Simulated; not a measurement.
# BNH₂+ (doublet): correlated methods under varied settings

What do other methods and options give for BNH₂+ (doublet) at this geometry, and how long do they take?

Method: the settings change from run to run; program: unnamed code, Gaussian basis.

24 further runs of the same task are left out: 3 for a known fault of the program, 11 that didn't finish, 10 set aside as unsound or not needed. Runs told in other sessions of the task aren't counted.

### 1 What is computed

The geometry is a PBE0/def2-TZVP stationary point (not a proven minimum) of the parent state, kept for this charge and spin.

4 atoms, charge 1, spin multiplicity 2.

Atoms are counted from 1 here; the program's logs count them from 0.

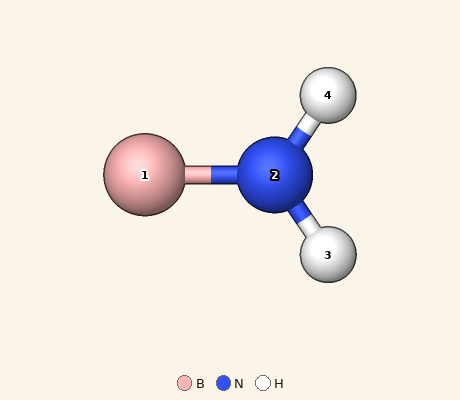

The geometry (boron pink, nitrogen blue, hydrogen white); atoms are numbered from 1 in the order of the file.

### 2 HF (ROHF)/6-31G*

in.yaml

```yaml
crystal:
  periodic: [false, false, false]
  atoms:
    - {symbol: B, position_ang: [0.000000, 0.000000, 0.858848]}
    - {symbol: N, position_ang: [0.000000, 0.000000, -0.508608]}
    - {symbol: H, position_ang: [0.000000, -0.840950, -1.072031]}
    - {symbol: H, position_ang: [0.000000, 0.840950, -1.072031]}
basis:
  gaussian: {orbitals: "6-31G*"}
total_charge: 1
magnetization: {spin_polarized: false, initial_magnetization: 1}
hamiltonian: {xc: hf}
accuracy: high
output: {orbitals: {seedname: orbitals}}
```

Launch:

```bash
$ dft run in.yaml --threads 1 --pin off --events-out ev --progress --plain --max-ram 2393MiB
```

Log:

```text
Functional definition: HF
  name "HF"
  cite "Fock, Z. Phys. 61, 126 (1930) doi:10.1007/BF01340294"
  parent pbe
  exchange = exact_x
  correlation = 0
698 factors; integrals over basis functions are off by at most 3.5e-9 eV
mean field evaluation 1: about -2169.0722 eV, gradient 5.2e1 eV
mean field evaluation 2: about -2169.0725 eV, gradient 5.2e1 eV
mean field evaluation 4: about -2175.5589 eV, gradient 3.0e0 eV
mean field evaluation 8: about -2175.6371 eV, gradient 7.3e-4 eV
mean field evaluation 16: about -2172.2754 eV, gradient 1.4e1 eV
mean field -2175.63713813 eV, -79.9531901266 hartree, gradient 2.2e-8 eV, S^2 0.750000; 0 other end points of the search recorded, 0 dependent functions left out
reference -2175.63713813 eV, -79.9531901266 hartree; 7, 6 occupied and 27, 28 virtual orbitals, 698 factors
Total energy: -2175.63713813 eV, -79.9531901266 hartree
```

Run time: 0.27 s. Hardware: 1 thread of Arm Neoverse V1, shared host.

### 3 CISD/cc-pVDZ

in.yaml: that of step 2 with these lines changed.

```diff
@@ -8,7 +8,6 @@
 basis:
-  gaussian: {orbitals: "6-31G*"}
+  gaussian: {orbitals: cc-pVDZ}
 total_charge: 1
 magnetization: {spin_polarized: false, initial_magnetization: 1}
-hamiltonian: {xc: hf}
+correlation: {active_space: {ras: {orbitals: [4, 1, 31], electrons: 9, max_holes: 2, max_particles: 2}, fixed_orbitals: true}}
 accuracy: high
-output: {orbitals: {seedname: orbitals}}
```

Launched as before.

Log:

```text
Functional definition: HF
  name "HF"
  cite "Fock, Z. Phys. 61, 126 (1930) doi:10.1007/BF01340294"
  parent pbe
  exchange = exact_x
  correlation = 0
823 factors; integrals over basis functions are off by at most 3.4e-9 eV
mean field evaluation 1: about -2169.0968 eV, gradient 5.3e1 eV
mean field evaluation 2: about -2169.0961 eV, gradient 5.3e1 eV
mean field evaluation 4: about -2175.8276 eV, gradient 3.1e0 eV
mean field evaluation 8: about -2175.9109 eV, gradient 8.3e-4 eV
mean field evaluation 16: about -2172.9740 eV, gradient 8.2e-2 eV
mean field evaluation 32: about -2172.9738 eV, gradient 4.2e-5 eV
mean field -2175.91091850 eV, -79.9632513695 hartree, gradient 2.2e-8 eV, S^2 0.750000; 4 other end points of the search recorded, 0 dependent functions left out
reference -2175.91091850 eV, -79.9632513695 hartree; 7, 6 occupied and 31, 32 virtual orbitals, 823 factors
state -2181.68405042 eV, -80.1754100543 hartree
Total energy: -2181.68405042 eV, -80.1754100543 hartree
```

It took 1.3 s on 1 thread of Arm Neoverse V1, shared host.

From the report: 10,754 determinants.

### 4 CASSCF(5,5)/cc-pVDZ

in.yaml: that of step 3 with these lines changed.

```diff
@@ -11,3 +11,3 @@
 magnetization: {spin_polarized: false, initial_magnetization: 1}
-correlation: {active_space: {ras: {orbitals: [4, 1, 31], electrons: 9, max_holes: 2, max_particles: 2}, fixed_orbitals: true}}
-accuracy: high
+correlation: {active_space: {window: {electrons: 5, orbitals: 5}, states: [{multiplicity: 2, weights: [1, 0.5, 1, 1]}, {multiplicity: 4, weights: [1]}]}}
+scf: {lower_state_search: full}
```

Same command.

Log (excerpt; [...] marks lines left out):

```text
Functional definition: HF
  name "HF"
  cite "Fock, Z. Phys. 61, 126 (1930) doi:10.1007/BF01340294"
  parent pbe
[...]
710 factors; integrals over basis functions are off by at most 2.2e-7 eV
[...]
mean field -2175.91091843 eV, -79.9632513670 hartree, gradient 8.5e-7 eV, S^2 0.750000; 10 other end points of the search recorded, 0 dependent functions left out
reference -2175.91091843 eV, -79.9632513670 hartree; 7, 6 occupied and 31, 32 virtual orbitals, 710 factors
state -2176.30676932 eV, -79.9777986187 hartree
state -2173.66915646 eV, -79.8808681342 hartree
state -2172.29563008 eV, -79.8303919706 hartree
state -2171.79996200 eV, -79.8121765048 hartree
state -2172.59813416 eV, -79.8415087905 hartree
Total energy: -2173.29668307 eV, -79.8671799893 hartree
```

It took 2 s on 1 thread of Arm Neoverse V1, shared host.

From the report: 100 determinants; active occupations (of the averaged states) 1.98, 1.38, 0.89, 0.68, 0.07.

### 5 CISD/def2-TZVP

in.yaml

```yaml
crystal:
  periodic: [false, false, false]
  atoms:
    - {symbol: B, position_ang: [0.000000, 0.000000, 0.858848]}
    - {symbol: N, position_ang: [0.000000, 0.000000, -0.508608]}
    - {symbol: H, position_ang: [0.000000, -0.840950, -1.072031]}
    - {symbol: H, position_ang: [0.000000, 0.840950, -1.072031]}
basis:
  gaussian: {orbitals: def2-TZVP}
total_charge: 1
magnetization: {spin_polarized: false, initial_magnetization: 1}
correlation: {active_space: {ras: {orbitals: [4, 1, 67], electrons: 9, max_holes: 2, max_particles: 2}, fixed_orbitals: true}}
```

The command is unchanged.

Log:

```text
Functional definition: HF
  name "HF"
  cite "Fock, Z. Phys. 61, 126 (1930) doi:10.1007/BF01340294"
  parent pbe
  exchange = exact_x
  correlation = 0
494 factors; integrals over basis functions are off by at most 1.4e-3 eV
mean field evaluation 1: about -2168.8508 eV, gradient 5.9e1 eV
mean field evaluation 2: about -2168.8519 eV, gradient 5.9e1 eV
mean field evaluation 4: about -2176.4400 eV, gradient 3.7e0 eV
mean field evaluation 8: about -2176.5421 eV, gradient 9.6e-4 eV
mean field evaluation 16: about -2173.5963 eV, gradient 4.5e-5 eV
mean field evaluation 32: about -2173.5816 eV, gradient 1.9e0 eV
mean field -2176.54206116 eV, -79.9864454345 hartree, gradient 2.2e-6 eV, S^2 0.750000; 4 other end points of the search recorded, 0 dependent functions left out
reference -2176.54206116 eV, -79.9864454345 hartree; 7, 6 occupied and 67, 68 virtual orbitals, 494 factors
state -2183.30307070 eV, -80.2349079524 hartree
Total energy: -2183.30307070 eV, -80.2349079524 hartree
```

It took 5.5 s on 1 thread of Arm Neoverse V1, shared host.

From the report: 49,551 determinants.

### 6 BCCD on ROHF/def2-SVPD

in.yaml: that of step 5 with these lines changed.

```diff
@@ -8,5 +8,7 @@
 basis:
-  gaussian: {orbitals: def2-TZVP}
+  gaussian: {orbitals: def2-SVPD}
 total_charge: 1
 magnetization: {spin_polarized: false, initial_magnetization: 1}
-correlation: {active_space: {ras: {orbitals: [4, 1, 67], electrons: 9, max_holes: 2, max_particles: 2}, fixed_orbitals: true}}
+correlation: {method: bccd, electrons: outside_noble_gas}
+scf: {lower_state_search: off}
+output: {forces: true}
```

Launched as before.

Log (excerpt; [...] marks lines left out):

```text
Functional definition: HF
  name "HF"
  cite "Fock, Z. Phys. 61, 126 (1930) doi:10.1007/BF01340294"
  parent pbe
[...]
551 factors; integrals over basis functions are off by at most 9.8e-4 eV
[...]
mean field -2174.17299297 eV, -79.8993837843 hartree, gradient 1.1e-6 eV, S^2 0.750000; 0 other end points of the search recorded, 0 dependent functions left out
2 core orbitals not correlated: weight in the atoms' cores, before any rotation towards them, 1.000 or more for the frozen orbitals, at most 0.000 for the correlated occupied ones
reference -2174.17299297 eV, -79.8993837843 hartree; 5, 4 occupied and 49, 50 virtual orbitals, 551 factors
second order -5.83509026 eV of doubles, -0.01471279 eV of singles
cycle   1  -6.08990737 eV  change   -2.4e-1 eV  update   6.2e-2
[...]
cycle  14  -6.29086129 eV  change    3.0e-7 eV  update   9.7e-7
[...]
Total energy: -2180.46385426 eV, -80.1305686726 hartree
Atom 0 at     0.000000     0.000000     0.858848 Å, force    -0.000000    -0.000000    -2.090803 eV/Å
Atom 1 at     0.000000     0.000000    -0.508608 Å, force     0.000000     0.000000     2.414829 eV/Å
Atom 2 at     0.000000    -0.840950    -1.072031 Å, force     0.000000    -0.644152    -0.162013 eV/Å
Atom 3 at     0.000000     0.840950    -1.072031 Å, force    -0.000000     0.644152    -0.162013 eV/Å
Dipole moment:     0.000000     0.000000     0.149702 e Å
Checks for a lower state left out: starts, cluster_reference, orbital_swaps, neighbouring_geometries, increment
```

It took 6 s on 1 thread of Arm Neoverse V1, shared host; peak memory 0.3 GiB.

From the report: correlation -6.2909 eV; largest double amplitude 0.07.

### 7 All runs side by side

```
                                       level         correlated  functions  energy (eV)    time
                            HF (ROHF)/6-31G*                            34   -2175.6371  0.27 s
                                CISD/cc-pVDZ            valence         38   -2181.6841   1.3 s
CASSCF(5,5)/cc-pVDZ (mean of several states)                            38   -2173.2967     2 s
                              CISD/def2-TZVP  outside noble gas         74   -2183.3031   5.5 s
                      BCCD on ROHF/def2-SVPD  outside noble gas         56   -2180.4639     6 s
```

### 8 Results

| quantity | value |
| --- | --- |
| runs | 5 |
| quickest | HF (ROHF)/6-31G*, 0.27 s |
| slowest | BCCD on ROHF/def2-SVPD, 6 s |

**Reading.** Total energies in different bases, with other cores or another treatment of relativity can't be set against each other. BCCD on ROHF/def2-SVPD took 22 times as long as HF (ROHF)/6-31G*; the jobs differ in more than the method.
